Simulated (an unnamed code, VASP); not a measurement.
## Cross-check of Hg between VASP and the unnamed code

Wanted: the spread between two codes on one cell, functional and k mesh.

Method: plane waves, with VASP 6.6.1 beside it; relaxation of cell and atoms at PBEsol, in the unnamed code.

The database entry behind the starting cell is an old determination (1930), so it need not match the best structure at ambient conditions.

### Step 1. The starting structure

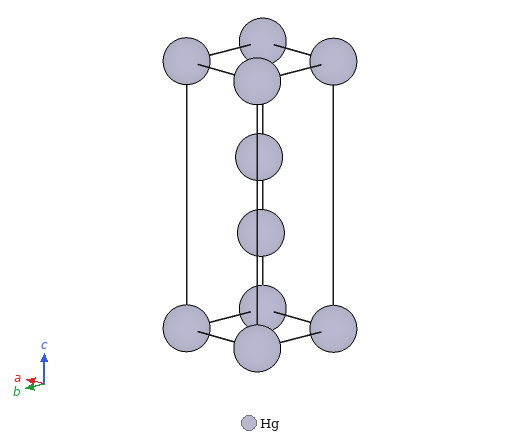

The starting structure, seen from a free direction (mercury light grey). This picture shows the conventional cell, with its axes. Some periodic images of atoms are drawn too.

Coordinates:

```xyz
1
Lattice="1.7847 1.0304 2.1919 -1.7847 1.0304 2.1919 0.0000 -2.0608 2.1919" Properties=species:S:1:pos:R:3 pbc="T T T"
Hg    0.0000    0.0000    0.0000
```

### Step 2. VASP: relaxation of cell and atoms, PBEsol

The relaxed volume is the usual yardstick between codes: its relative difference is about their pressure difference at one cell divided by the bulk modulus.

Lines of VASP's logs that name or quote its potential files are left out.

Input file INCAR:

```
SYSTEM = Hg
PREC = Accurate
ENCUT = 520
EDIFF = 1E-07
NELM = 100
ISMEAR = 1
SIGMA = 0.15
LREAL = .FALSE.
ALGO = Normal
GGA = PS
NBANDS = 12
LORBIT = 11
LWAVE = .FALSE.
LCHARG = .FALSE.
KPAR = 4
IBRION = 2
NSW = 50
ISIF = 3
EDIFFG = -0.005
LASPH = .TRUE.
```

Input file POSCAR:

```
Hg
1.0
    1.7847382853      1.0304191294      2.1918825730
   -1.7847382853      1.0304191294      2.1918825730
    0.0000000000     -2.0608382589      2.1918825730
Hg
1
Direct
    0.0000000000      0.0000000000      0.0000000000
```

Input file KPOINTS:

```
Automatic mesh
0
Gamma
18 18 18
0 0 0
```

Potentials, in the order of the species: Hg (PBE family, release 64).

On the command line:

```bash
> mpirun -np 4 vasp_std
```

Numbers of over 12 decimals in the logs are rounded to 6 here.

Output:

```text
[banner, memory and clock lines left out]
running    4 mpi-ranks, on    1 nodes
 distrk:  each k-point on    1 cores,    4 groups
 distr:  one band on    1 cores,    1 groups

 POSCAR found type information on POSCAR Hg
 POSCAR found :  1 types and       1 ions
|                                                                             |
|               ----> ADVICE to this user running VASP <----                  |
|                                                                             |
|     You enforced a specific xc type in the INCAR file but a different       |
|     [... a line on the potential file left out ...]
|     I HOPE YOU KNOW WHAT YOU ARE DOING!                                     |
|                                                                             |

 LDA part: xc-table for (Slater+PW92), standard interpolation
 POSCAR, INCAR and KPOINTS ok, starting setup
 FFT: planning ... GRIDC
 FFT: planning ... GRID_SOFT
 FFT: planning ... GRID
 WAVECAR not read
 entering main loop
       N       E                     dE             d eps       ncg     rms          rms(c)
DAV:   1     0.729214200794E+02    0.72921E+02   -0.66122E+03 14640   0.962E+02
DAV:   2     0.604160002874E+00   -0.72317E+02   -0.67999E+02 15184   0.227E+02
DAV:   3    -0.618956508206E+00   -0.12231E+01   -0.12223E+01 16712   0.330E+01
DAV:   4    -0.620126106724E+00   -0.11696E-02   -0.11696E-02 15380   0.106E+00
DAV:   5    -0.620127785164E+00   -0.16784E-05   -0.16786E-05 16568   0.384E-02    0.382E+00
DAV:   6    -0.565932196028E+00    0.54196E-01   -0.13228E-01 16400   0.414E+00    0.288E+00
DAV:   7    -0.561175323982E+00    0.47569E-02   -0.15121E-02 16592   0.120E+00    0.136E+00
DAV:   8    -0.560718499176E+00    0.45682E-03   -0.12735E-03 14988   0.478E-01    0.598E-02
DAV:   9    -0.560728005579E+00   -0.95064E-05   -0.30442E-06 16572   0.186E-02    0.129E-02
DAV:  10    -0.560734727670E+00   -0.67221E-05   -0.47294E-06 14860   0.235E-02    0.155E-03
DAV:  11    -0.560734716801E+00    0.10869E-07   -0.52770E-08 11196   0.217E-03
   1 F= -.56073472E+00 E0= -.56063115E+00  d E =-.560735E+00
 curvature:   0.00 expect dE= 0.000E+00 dE for cont linesearch  0.000E+00
 trial: gam= 0.00000 g(F)=  0.188E-62 g(S)=  0.442E-06 ort = 0.000E+00 (trialstep = 0.100E+01)
 search vector abs. value=  0.442E-06
 reached required accuracy - stopping structural energy minimisation
```

OUTCAR, selected parts (step 2):

```text
ion  position               nearest neighbor table
   1  0.000  0.000  0.000-

  LATTYP: Found a trigonal (rhomboedric) cell.
 ALAT       =     3.0085550590
 COS(alpha) =     0.2961774974

 Subroutine GETGRP returns: Found 12 space group operations
 (whereof 12 operations were pure point group operations)

The static configuration has the point symmetry D_3d.

 Found    580 irreducible k-points:

   k-points           NKPTS =    580   k-points in BZ     NKDIM =    580   number of bands    NBANDS=     12

   dimension x,y,z NGX =    24 NGY =   24 NGZ =   24
   dimension x,y,z NGXF=    48 NGYF=   48 NGZF=   48

   ENCUT  =  520.0 eV  38.22 Ry    6.18 a.u.   5.59  5.59  5.59*2*pi/ulx,y,z

   NELECT =      12.0000    total number of electrons

 k-points in reciprocal lattice and weights: Automatic mesh
   0.00000000  0.00000000  0.00000000       0.000
   0.05555556  0.00000000  0.00000000       0.001
   0.11111111  0.00000000  0.00000000       0.001
   0.16666667  0.00000000  0.00000000       0.001
   0.22222222  0.00000000  0.00000000       0.001
   0.27777778  0.00000000  0.00000000       0.001
   0.33333333  0.00000000  0.00000000       0.001
   0.38888889  0.00000000  0.00000000       0.001
   0.44444444  0.00000000  0.00000000       0.001
[...]
-0.44444444  0.50000000  0.44444444       0.001
   0.50000000  0.50000000  0.50000000       0.000

 average (electrostatic) potential at core
       1 -40.7341

 E-fermi :   2.4653

 k-point     1 :       0.0000    0.0000    0.0000
  band No.  band energies     occupation
    ...
      2      -5.3090      2.00000
      3      -5.3090      2.00000
      4      -3.8169      2.00000
      5      -3.7257      2.00000
      6      -3.7257      2.00000
      7      14.1803      0.00000
      8      14.4107      0.00000
      9      14.4107      0.00000
     10      18.6542      0.00000
     11      20.0376      0.00000
    ...

 k-point     2 :       0.0556    0.0000    0.0000
  band No.  band energies     occupation
    ...
      2      -5.3045      2.00000
      3      -5.2849      2.00000
      4      -3.8188      2.00000
      5      -3.7374      2.00000
      6      -3.7290      2.00000
      7      13.5809      0.00000
      8      14.2766      0.00000
      9      14.4594      0.00000
     10      19.0189      0.00000
     11      20.0150      0.00000
    ...

 k-point     3 :       0.1111    0.0000    0.0000
  band No.  band energies     occupation
    ...
      2      -5.2926      2.00000
      3      -5.2031      2.00000
      4      -3.8216      2.00000
      5      -3.7690      2.00000
      6      -3.7377      2.00000
      7      11.9862      0.00000
      8      14.3934      0.00000
      9      14.5919      0.00000
     10      19.3527      0.00000
     11      19.9552      0.00000
    ...

  Total       -0.0020128     -0.0020128     -0.0010278      0.0000000      0.0000000      0.0000000
  in kB       -0.1333410     -0.1333410     -0.0680835      0.0000000      0.0000000      0.0000000
  external PRESSURE =      -0.1115885 kB  Pullay stress =       0.0000000 kB

  energy-cutoff  :      520.00
  volume of cell :       24.19
      direct lattice vectors                 reciprocal lattice vectors
     1.784738285  1.030419129  2.191882573     0.280153121  0.161746480  0.152076273
    -1.784738285  1.030419129  2.191882573    -0.280153121  0.161746480  0.152076273
     0.000000000 -2.060838259  2.191882573     0.000000000 -0.323492959  0.152076273

 POSITION                                       TOTAL-FORCE (eV/Angst)
 -----------------------------------------------------------------------------------
      0.00000      0.00000      0.00000         0.000000      0.000000      0.000000
 -----------------------------------------------------------------------------------
    total drift:                                0.000000      0.000000      0.000000

  FREE ENERGIE OF THE ION-ELECTRON SYSTEM (eV)
  ---------------------------------------------------
  free  energy   TOTEN  =        -0.5607347168 eV

  energy  without entropy=       -0.5604240267  energy(sigma->0) =       -0.56063115

 reached required accuracy - stopping structural energy minimisation

 total charge
# of ion       s       p       d       tot
------------------------------------------
    1        0.878   0.263   9.315  10.456

[... 3 further parts left out ...]
```

CONTCAR:

```
Hg
   1.00000000000000
     1.7847382853000000    1.0304191294000000    2.1918825730000000
    -1.7847382853000000    1.0304191294000000    2.1918825730000000
     0.0000000000000000   -2.0608382589000001    2.1918825730000000
  Hg
     1
Direct
     0.0000000000000000    0.0000000000000000    0.0000000000000000
```

### Step 3. The unnamed code: relaxation of cell and atoms, PBEsol

The unnamed code runs on its default PAW (the set named soft_2) files.

The same cell, functional, mesh and smearing now go to the unnamed code, which takes its cutoff from its data sets.

Input file input.yaml:

```yaml
crystal:
  lattice:
    - [1.7847382853, 1.0304191294, 2.191882573]
    - [-1.7847382853, 1.0304191294, 2.191882573]
    - [0.0, -2.0608382589, 2.191882573]
  atoms:
    - { symbol: Hg, position: [0.0, 0.0, 0.0] }
hamiltonian:
  xc: pbesol
  pseudopotentials: { kind: paw }
kpoints:
  mp_grid: { grid: [18, 18, 18] }
scf:
  occupations: { method: methfessel_paxton, width: 0.15 }
relax:
  f_tol: 0.01
  max_steps: 60
  cell: { stress_tol: 0.05 }
output:
  forces: true
  stress: true
```

On the command line:

```bash
> dft run input.yaml --threads 4 --pin off --max-ram 9216MiB --backend cpu --events-out ev --progress --plain --runs-dir out
```

Output:

```text
Engine: dft, aarch64-unknown-linux-gnu
Pseudopotentials: kind: paw
Pseudopotential: Hg, paw, valence charge 20, recommended cutoff 420 eV (normal), Hg.paw
Functional definition: PBEsol
  exchange = pbesol_x
  correlation = pbesol_c
Crystal: 1 atoms, lattice volume = 24.186 Å³
Basis set: ecut = 420 eV, 445 PW (Γ), exchange–correlation on 48×48×48 points (8 copies of the dense FFT grid, shifted against one another)
Bands: 14, of which v1, the nominal top of the filled ones, is band 10 counted from 1 (9 counted from 0)
Symmetry: 12 space group operations
Space group: R-3m (ITA 166), of the structure as read, at distance tolerance 2.9e-5 Å
k-points: 580 of 5832
Non-local potential: Hg, projectors of the file, l = 0: 3, l = 1: 2, l = 2: 2, l = 3: 1
PAW form: soft (Blöchl's): semilocal exchange-correlation on the pseudo side does not see the compensation charge
PAW frozen core: Hg, regenerated for the run's functional, and the local potential with it (the file was generated under x = pbe(κ = 0.804, μ = 0.219515), c = pbe(β = 0.066725))
PAW one-centre angular grid: Hg, 590 points (default); XC on 64 Gauss nodes
Initial density: superposition of atomic densities (neutral atoms: chi_scale 0, normalization atom), corrected by the library's trained network
Initial wavefunctions: pseudopotential atomic-orbital guess
Functional: x = pbesol(κ = 0.804, μ = 0.123457), c = pbesol(β = 0.046)
SCF iter   1: F=—  HF=-13668.012326 eV  |F-HF|=—  |Δ(HF+E_count)|=         —  Δρ=3.45e-3  dr2=3.11e-3  ethr=1.77e-3  ⟨swp⟩=5.0  Hψ=40746  notcnv=0
preconditioner: auto → none  [metal: Δε(μ)=0.029 eV  Ē_g=14.830 eV  σ=0.150 eV  W_gap=0.16  n_scr=6 (ndim 8)  ℏωp=26.2 eV  f_vac=0.000  D(μ)=0.36/eV (n_scr^D=0)  sad-step TF]
SCF iter   2: F=—  HF=-13668.011899 eV  |F-HF|=—  |Δ(HF+E_count)|=   4.27e-4  S|Δr|=    0.00e0  Δρ=1.49e-3  dr2=5.78e-4  ethr=1.56e-5  ⟨swp⟩=2.5  Hψ=15948  notcnv=0
SCF iter   3: F=—  HF=-13668.011708 eV  |F-HF|=—  |Δ(HF+E_count)|=   1.91e-4  S|Δr|=    0.00e0  Δρ=2.52e-4  dr2=6.13e-6  ethr=2.89e-6  ⟨swp⟩=2.0  Hψ=11360  notcnv=0
SCF iter   4: F=—  HF=-13668.011711 eV  |F-HF|=—  |Δ(HF+E_count)|=   3.66e-6  S|Δr|=    0.00e0  Δρ=5.55e-5  dr2=5.81e-7  ethr=3.06e-8  ⟨swp⟩=2.3  Hψ=13610  notcnv=0
SCF iter   5: F=-13668.011711 eV  HF=-13668.011711 eV  |F-HF|=4.77e-9  |Δ(HF+E_count)|=   7.99e-8  S|Δr|=    0.00e0  Δρ=5.73e-6  dr2=7.05e-9  ethr=5.00e-10  ⟨swp⟩=4.0  Hψ=25577  notcnv=0
SCF 1 converged in 5 iterations: F = -13668.011711 eV  dr2 = 7.05e-9
  greatest PAW one-centre occupation: 1.000 electrons in one spin orbital (limit 2), on the Hg atom at site 0 (counted from 0), in its partial waves of l = 0
relax step   1: F+E_penalty+E_count = -13668.01171123 eV  Δ(F+E_penalty+E_count) = +0.000e0 eV  max|allowed force component| = 0.000e0 eV/Å  Δτ_max = 0.0000 Å  P = -0.408 GPa  Ω = 24.186 Å³  (5 SCF iters, dr2 threshold 1.00e-7 eV, accepted)
[... from here on, the SCF cycles and remarks between the steps are left out ...]
relax step   2: F+E_penalty+E_count = -13668.01209642 eV  Δ(F+E_penalty+E_count) = -3.852e-4 eV  max|allowed force component| = 0.000e0 eV/Å  Δτ_max = 0.0000 Å  P = -0.038 GPa  Ω = 23.973 Å³  energy of the carried Pulay correction = +5.114e-5 eV  (4 SCF iters, dr2 threshold 1.00e-7 eV, accepted)
relax step   3: F+E_penalty+E_count = -13668.01211130 eV  Δ(F+E_penalty+E_count) = -1.488e-5 eV  max|allowed force component| = 0.000e0 eV/Å  Δτ_max = 0.0000 Å  P = +0.011 GPa  Ω = 23.952 Å³  energy of the carried Pulay correction = +5.626e-5 eV  (3 SCF iters, dr2 threshold 2.17e-8 eV, accepted)
relax step   4: F+E_penalty+E_count = -13668.01212099 eV  Δ(F+E_penalty+E_count) = -9.687e-6 eV  max|allowed force component| = 0.000e0 eV/Å  Δτ_max = 0.0000 Å  P = +0.035 GPa  Ω = 23.949 Å³  energy of the carried Pulay correction = +5.663e-5 eV  (5 SCF iters, accepted)
relax step   5: F+E_penalty+E_count = -13668.01213779 eV  Δ(F+E_penalty+E_count) = -1.680e-5 eV  max|allowed force component| = 0.000e0 eV/Å  Δτ_max = 0.0000 Å  P = +0.065 GPa  Ω = 23.975 Å³  energy of the carried Pulay correction = +4.989e-5 eV  (6 SCF iters, accepted)
relax step   6: F+E_penalty+E_count = -13668.01213716 eV  Δ(F+E_penalty+E_count) = +6.264e-7 eV  max|allowed force component| = 0.000e0 eV/Å  Δτ_max = 0.0000 Å  P = +0.040 GPa  Ω = 24.006 Å³  energy of the carried Pulay correction = +4.199e-5 eV  (4 SCF iters, dr2 threshold 1.11e-8 eV, accepted)
relax step   7: F+E_penalty+E_count = -13668.01213499 eV  Δ(F+E_penalty+E_count) = +2.169e-6 eV  max|allowed force component| = 0.000e0 eV/Å  Δτ_max = 0.0000 Å  P = +0.000 GPa  Ω = 24.027 Å³  energy of the carried Pulay correction = +3.681e-5 eV  (4 SCF iters, dr2 threshold 6.88e-9 eV, accepted)
relax step   8: F+E_penalty+E_count = -13668.01209554 eV  Δ(F+E_penalty+E_count) = +3.945e-5 eV  max|allowed force component| = 0.000e0 eV/Å  Δτ_max = 0.0000 Å  P = +0.001 GPa  Ω = 24.027 Å³  stress off target by 2.59e-3 GPa  SCF on the basis re-selected at this cell (its energy is not comparable with the rows above)  (5 SCF iters)
basis re-selected at this cell: Δ(F+E_penalty+E_count) = +3.945e-5 eV, ΔP = +0.001 GPa vs the last step (what re-selecting the basis moved, of the pressure what is left beyond the Pulay correction that the steps carried, after the strain that the cell walked since its last selection, with what the two solves' SCF thresholds leave and, on support functions, any second-order correction that the steps lacked; it is no measure of the basis error at this ecutwfc). This SCF's stress stands 2.59e-3 GPa from its target on what of the cell is left free (relax.cell.stress_tol is 5.00e-2 GPa) and its largest allowed force component is 0.00e0 eV/Å (relax.f_tol is 1.00e-2 eV/Å): [rest of the remark cut]
SCF converged after 5 iterations
Stability not checked: this state was not tested for a lower state beside it, because cold or Methfessel-Paxton smearing, or corrected tetrahedra, fill the levels in a way that the test cannot read (fill_not_monotonic; see scf.lower_state_search)
Free energy (F): -13668.012096 eV
Harris-Foulkes:  -13668.012096 eV  (|F-HF|=0.00e0)
Internal energy: -13668.011727 eV  (E = F + TS)
E sigma→0 (E₀):  -13668.012003 eV
Entropy (-TS):   -0.000369 eV (-0.369 meV/atom)
Fermi energy:    14.399543 eV
--- Per-component energies (eV) ---
  E_band       = -397.884670
  E_kinetic    = 604.369262
  E_local      = -2566.124910  (includes V_loc(G=0)·N_el)
  E_nonlocal   = 75.928946
  E_hartree    = 1097.165030
  E_xc         = -219.171065
  E_vxc        = -261.979663  (∫ρ·V_xc dr)
  E_paw        = -9800.808698  (= ΣΔE_a)
  E_vpaw       = -444.409249  (= ΣTr[D̂ρ^β])
  E_aug_tail   = 0.000889  (compensation charges beyond the density's cutoff)
  E_ewald      = -2859.699833
  E_core_change = 0.328651  (= ΣΔE_core)
  E_smearing   = -0.000369  (= −TS)
  E_closure    = -0.000000  (closes the sum)
  Σ components = -13668.012096   (vs F -13668.012096, Δ=0.00e0)
--- Forces (eV/Å), atoms counted from 1 ---
  atom   1  Hg     0.00000000     0.00000000     0.00000000
  max |Σ_I F_I| component: 6.57e-32 eV/Å
--- Stress (GPa, compression-positive) ---
       -0.000052      -0.000000       0.000000
       -0.000000      -0.000052      -0.000000
        0.000000      -0.000000       0.002593
  P = ⅓ Tr σ = 0.0008 GPa (0.008 kbar)
--- Relaxed structure (7 steps of the walk, 7 accepted, 1 SCFs on fresh bases) ---
  F+E_penalty+E_count = -13668.01209554 eV   max|allowed force component| = 0.000e0 eV/Å   (the final SCF, on the basis selected at the relaxed cell)
  cell:  # Å, volume = 24.0275 Å³
    - [1.789719, 1.033295, 2.165449]
    - [-1.789719, 1.033295, 2.165449]
    - [0, -2.066590, 2.165449]
  atoms:
    - { symbol: Hg, position: [0.0, 0.0, 0.0] }
```

Elapsed: 16 s, on 4 threads of Arm Neoverse V1, shared host; peak memory 0.48 GiB; 59 s of CPU time.

### Step 4. Comparison

Known differences besides the PAW data sets themselves: both relaxations stop at a tolerance, which leaves soft axes loose, and VASP keeps its plane-wave basis; the data sets hold 20 valence electrons in the unnamed code (default PAW (the set named soft_2) files) and 12 in VASP; the cutoff is 420 eV in the unnamed code and 520 eV in VASP; the unnamed code makes its cores anew for this functional, VASP keeps those of its PBE data sets; the unnamed code adds a Pulay correction to the stress that steers its cell, VASP none. Total energies have different zeros and are not compared.

Compared:

```csv
quantity,unnamed code,VASP,difference
volume (Å³),24.03,24.19,-0.65 %
"edge a after relaxation, in the typed setting (Å)",2.993,3.009,-0.51 %
```

The walks stopped with 0.00 GPa left in the unnamed code and -0.01 GPa in VASP; each walk ends within a tolerance, so the volume difference is uncertain by about these residues over the bulk modulus, most in soft cells.

### Step 5. Results

| Property | Result |
| --- | --- |
| difference in volume (relaxation of cell and atoms, PBEsol) | -0.65 % |

The difference in volume is -0.65 % (relaxation of cell and atoms, PBEsol), within the 1.2 % picked in this series as the mark of a large difference, as far as the stopping tolerances let one tell. Differences of this kind measure data sets and numerical settings, not the functional's error against experiment.

[Lines on the potential files, build, host, timing and source positions are cut from VASP's logs without a mark.]

[Logs are printed without paths, hosts, clocks, repeated set-up lines and the standing remarks that a program may print on its own settings, such as how far it seeks lower states.]

[Hosts, paths, dates, database ids (printed as entryN), source tags and the programs' standing remarks are cut or masked in the printed files.]
